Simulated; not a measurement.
Run report: MgO2, single-point calculation

The run: single-point calculation of MgO2 (P-1, 3 atoms in the cell). Method and program: DFT PBEsol, scalar-relativistic, plane waves, PAW, PAW set soft_1, no spin polarisation.

The structure derives from a Materials Project entry. Figures and captions count atoms from 1; the log counts them from 0 in places.

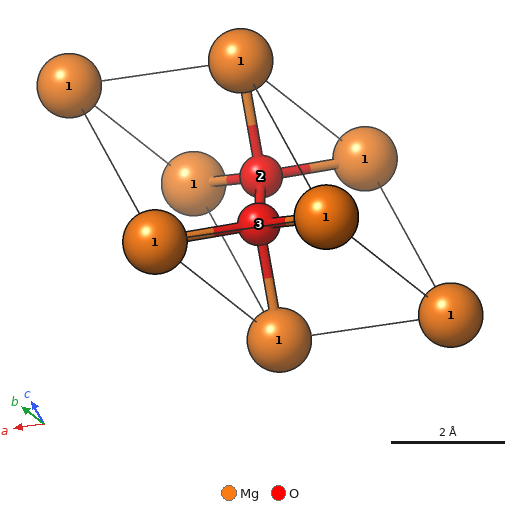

*The input geometry (ball-and-stick view of the cell of the calculation, set on other vectors, seen at an oblique angle; atoms are numbered from 1 in the order of the input).*

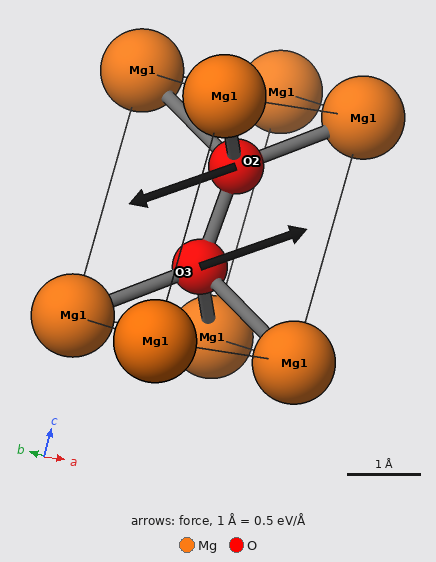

*Forces on the atoms as black arrows (ball-and-stick view of the cell of the calculation, set on other vectors, seen at an oblique angle; atoms are numbered from 1 in the order of the input).*

The largest act on O2, O3 (0.79 eV/Å). The geometry is not a stationary point of this energy.

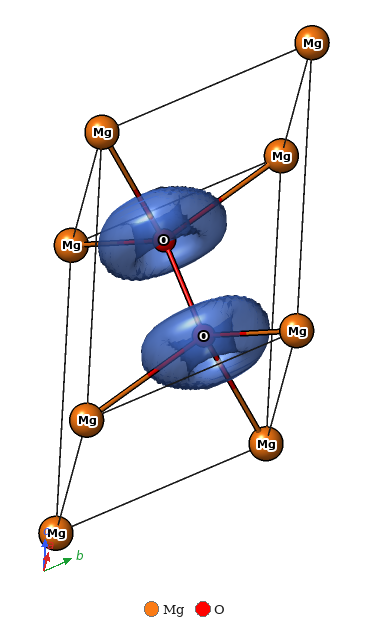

*Isosurface of the ELF at 0.8 (blue), seen at an oblique angle. Core shells and regions of very low density are left out. Sticks mark near contacts. The outline is the cell set on symmetry axes.*

Profiles from the grid: O–O (1.48 Å): the ELF peaks at about 0.70 between the atoms. Mg–O (2.00 Å): the ELF is about 0.35 at the midpoint. In a PAW calculation such maps are meaningful between the atoms, not at the nuclei.

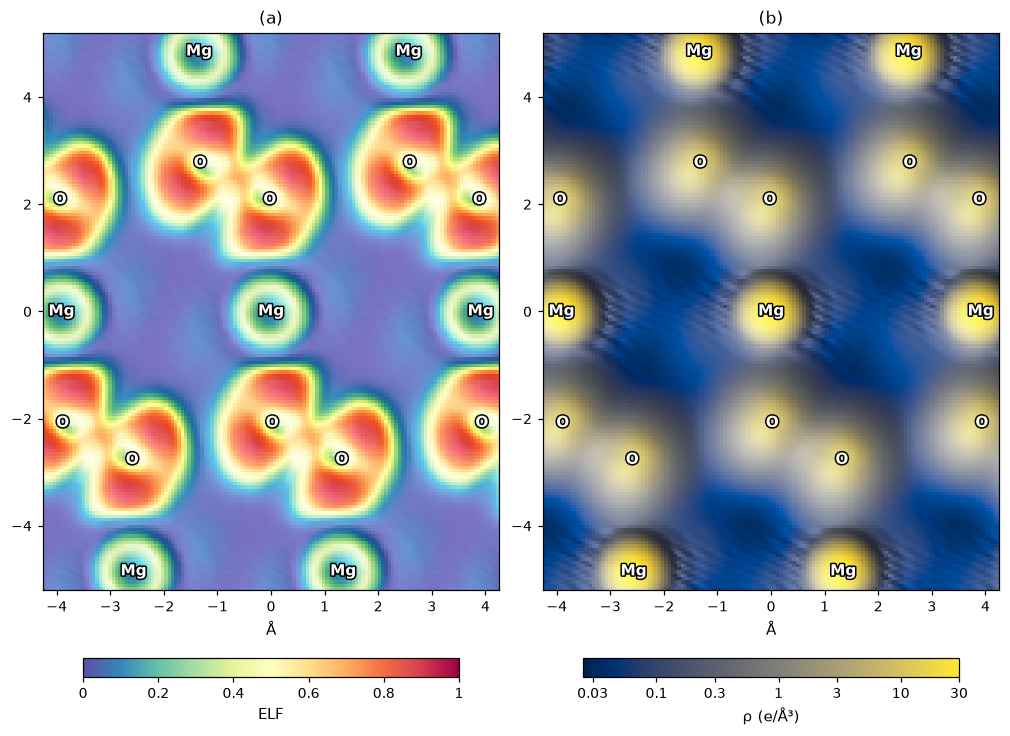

*(a) electron localisation function; (b) valence pseudo-density on the (11̄0) plane of the conventional cell.*

The section cuts through Mg and O sites. O–O (1.48 Å): ρ is about 1.7 e/Å³ halfway; the ELF peaks at about 0.70 between the atoms. Mg–O (2.08 Å): the density is about 0.35 e/Å³ at the midpoint; the ELF is about 0.40 at the midpoint. Away from the nuclei the density in this plane falls to 0.03 e/Å³ at its lowest.

The input and output of the run follow.

### Input file
```yaml
crystal:
  lattice:
    - [1.5839843867, 0.914513812, 3.4568788323]
    - [-1.5839843867, 0.914513812, 3.4568788323]
    - [0.0, -1.8290276241, 3.4568788323]
  atoms:
    - { symbol: Mg, position: [0.0, 0.0, 0.0] }
    - { symbol: O, position: [0.3957241118, 0.4626439634, 0.4291840376] }
    - { symbol: O, position: [0.6042758882, 0.5373560366, 0.5708159624] }
basis:
  ecutwfc: 520.0
kpoints:
  mp_grid: { grid: [12, 12, 12] }
hamiltonian:
  xc: pbesol
  pseudopotentials: { kind: paw, paw: { folder: soft_1 } }
scf:
  occupations: { method: gaussian, width: 0.05 }
output:
  forces: true
  stress: true
  eigenvalues: true
  write_density: true
  write_potential: true
  elf: true
  volumetric_format: npy
```

Launch command:
```bash
dft run input.yaml --threads 1 --pin off --max-ram 2048MiB --backend cpu --events-out ev --progress --plain --runs-dir out
```

### Output
```
Warning: [file] the record states the generating functional pbe (its physics header spells it `PBE`), which answers neither for hamiltonian.xc's functional nor for the pbesol family's — results may be inconsistent (PPs are generated against a specific XC)
Warning: [file] the record states the generating functional pbe (its physics header spells it `PBE`), which answers neither for hamiltonian.xc's functional nor for the pbesol family's — results may be inconsistent (PPs are generated against a specific XC)
Engine: dft, aarch64-unknown-linux-gnu
Pseudopotentials: kind: paw
Pseudopotential: Mg, paw, valence charge 10, recommended cutoff 420 eV (normal), [file]
Pseudopotential: O, paw, valence charge 6, recommended cutoff 420 eV (normal), [file]
Functional definition: PBEsol
  exchange = pbesol_x
  correlation = pbesol_c
Crystal: 3 atoms, lattice volume = 30.045 Å³
Basis set: ecut = 520 eV, 799 PW (Γ), exchange–correlation on 60×60×60 points (8 copies of the dense FFT grid, shifted against one another)
Bands: 15, of which v1, the nominal top of the filled ones, is band 11 counted from 1 (10 counted from 0)
Symmetry: 2 space group operations
Space group: P-1 (ITA 2), of the structure as read, at distance tolerance 3.1e-5 Å
k-points: 868 of 1728
Non-local potential: Mg, projectors of the file, l = 0: 3, l = 1: 2, l = 2: 1
Non-local potential: O, projectors of the file, l = 0: 2, l = 1: 2, l = 2: 1
PAW form: soft (Blöchl's): semilocal exchange-correlation on the pseudo side does not see the compensation charge
PAW frozen core: Mg, regenerated for the run's functional, and the local potential with it (the file was generated under x = pbe(κ = 0.804, μ = 0.2195149727645171), c = pbe(β = 0.06672455060314922))
PAW frozen core: O, regenerated for the run's functional, and the local potential with it (the file was generated under x = pbe(κ = 0.804, μ = 0.2195149727645171), c = pbe(β = 0.06672455060314922))
PAW one-centre angular grid: Mg, 110 points (default); XC on 64 Gauss nodes
PAW one-centre angular grid: O, 110 points (default); XC on 64 Gauss nodes
Initial density: superposition of atomic densities (chi_scale 0.1, normalization cell, long waves kept (reshape's long-wave potential 0.01 eV rms))
Initial wavefunctions: pseudopotential atomic-orbital guess
Functional: x = pbesol(κ = 0.804, μ = 0.12345679012345678), c = pbesol(β = 0.046)
SCF iter   1: F=—  HF=-3034.950548 eV  |F-HF|=—  |Δ(HF+E_count)|=         —  Δρ=1.37e-1  dr2=3.50e0  ethr=3.10e-3  ⟨swp⟩=6.0  Hψ=76721  notcnv=0
preconditioner: auto → none  [insulator: Δε(μ)=2.665 eV  Ē_g=16.100 eV  σ=0.050 eV  W_gap=1.00  n_scr=8 (ndim 8)  ℏωp=25.3 eV  f_vac=0.000  D(μ)=0.00/eV (n_scr^D=0)  ε∞_Penn≈3.5]
SCF iter   2: F=—  HF=-3033.674498 eV  |F-HF|=—  |Δ(HF+E_count)|=    1.28e0  Δρ=5.34e-2  dr2=3.31e-1  ethr=3.10e-3  ⟨swp⟩=3.0  Hψ=34916  notcnv=0
SCF iter   3: F=—  HF=-3033.608199 eV  |F-HF|=—  |Δ(HF+E_count)|=   6.63e-2  Δρ=1.23e-2  dr2=1.52e-2  ethr=1.50e-3  ⟨swp⟩=3.1  Hψ=24463  notcnv=0  defer=2
SCF iter   4: F=—  HF=-3033.611000 eV  |F-HF|=—  |Δ(HF+E_count)|=   2.80e-3  Δρ=9.63e-4  dr2=1.87e-4  ethr=6.91e-5  ⟨swp⟩=2.0  Hψ=30978  notcnv=0
SCF iter   5: F=—  HF=-3033.611141 eV  |F-HF|=—  |Δ(HF+E_count)|=   1.41e-4  Δρ=2.50e-4  dr2=1.23e-5  ethr=8.50e-7  ⟨swp⟩=2.9  Hψ=23301  notcnv=0
SCF iter   6: F=—  HF=-3033.611152 eV  |F-HF|=—  |Δ(HF+E_count)|=   1.14e-5  Δρ=2.59e-5  dr2=7.22e-8  ethr=4.55e-10  ⟨swp⟩=8.1  Hψ=106130  notcnv=0
SCF iter   7: F=-3033.611152 eV  HF=-3033.611152 eV  |F-HF|=7.18e-9  |Δ(HF+E_count)|=   2.03e-8  Δρ=7.67e-6  dr2=1.17e-8  ethr=3.28e-10  ⟨swp⟩=6.1  Hψ=79194  notcnv=0
SCF 1 converged in 7 iterations: F = -3033.611152 eV  dr2 = 1.17e-8
  greatest PAW one-centre occupation: 1.000 electrons in one spin orbital (limit 2), on the Mg atom at site 0 (counted from 0), in its partial waves of l = 0
SCF converged after 7 iterations
Free energy (F): -3033.611152 eV
Harris-Foulkes:  -3033.611152 eV  (|F-HF|=7.18e-9)
Internal energy: -3033.611152 eV  (E = F + TS)
E sigma→0 (E₀):  -3033.611152 eV
Fermi energy:    7.901177 eV
--- Per-component energies (eV) ---
  E_band       = -347.532326
  E_kinetic    = 407.115472
  E_local      = -2201.575440  (includes V_loc(G=0)·N_el)
  E_nonlocal   = 301.037983
  E_hartree    = 744.174250
  E_xc         = -168.064076
  E_vxc        = -216.005746  (∫ρ·V_xc dr)
  E_paw        = -602.223116  (= ΣΔE_a)
  E_vpaw       = -126.450825  (= ΣTr[D̂ρ^β])
  E_aug_tail   = 0.000388  (compensation charges beyond the density's cutoff)
  E_ewald      = -1514.206052
  E_core_change = 0.129438  (= ΣΔE_core)
  E_smearing   = -0.000000  (= −TS)
  E_closure    = -0.000000  (closes the sum)
  Σ components = -3033.611152   (vs F -3033.611152, Δ=0.00e0)
--- Forces (eV/Å), atoms counted from 1 ---
  atom   1  Mg     0.00000000     0.00000000     0.00000000
  atom   2  O      0.66710449    -0.13403256     0.40738792
  atom   3  O     -0.66710449     0.13403256    -0.40738792
  max |Σ_I F_I| component: 0.00e0 eV/Å
--- Stress (GPa, compression-positive) ---
        0.969484      -4.488757       3.029717
       -4.488759       0.776001      -1.030616
        3.029718      -1.030615      -3.025245
  P = ⅓ Tr σ = -0.4266 GPa (-4.266 kbar)
--- Band table (eV; the first three rows and the last of 868) ---
  k-point 0: bands = ["-66.3410", "-33.3039", "-33.2780", "-33.2727", "-14.8003", "-7.8290", "-1.2546", "3.1481", "3.3915", "5.7577", "5.8575", "11.2953", "11.6345", "18.7394", "20.7561"]
  k-point 1: bands = ["-66.3409", "-33.3036", "-33.2800", "-33.2740", "-14.7647", "-7.8511", "-1.2026", "3.0031", "3.2942", "5.7343", "5.8046", "11.4285", "11.7814", "18.7783", "20.5874"]
  k-point 2: bands = ["-66.3403", "-33.3029", "-33.2868", "-33.2761", "-14.6655", "-7.9113", "-1.0594", "2.5013", "3.1771", "5.6382", "5.7150", "11.4744", "12.4420", "18.8341", "19.5784"]
  k-point 867: bands = ["-66.3409", "-33.3085", "-33.2784", "-33.2731", "-14.2534", "-9.6070", "1.6574", "2.7185", "2.7530", "6.3523", "6.8020", "9.0004", "11.8216", "16.1213", "20.6174"]
```

### Summary

| quantity | value |
| --- | --- |
| outcome | converged |
| space group (tolerance 0.01 Å) | P-1 (2) |
| electrons treated | 22 |
| free energy | −3033.6112 eV |
| Fermi energy | 7.901 eV |
| gap on the k-point mesh | 2.20 eV |
| pressure | −0.43 GPa |
| largest force (length of the vector) | 0.793 eV/Å |
| hardware | 1 thread of Arm Neoverse N1, 98 GiB of memory available, shared host |
| wall time | 74 s |
| peak memory | 0.65 GiB |

The program warns: the PAW datasets were made with another functional.
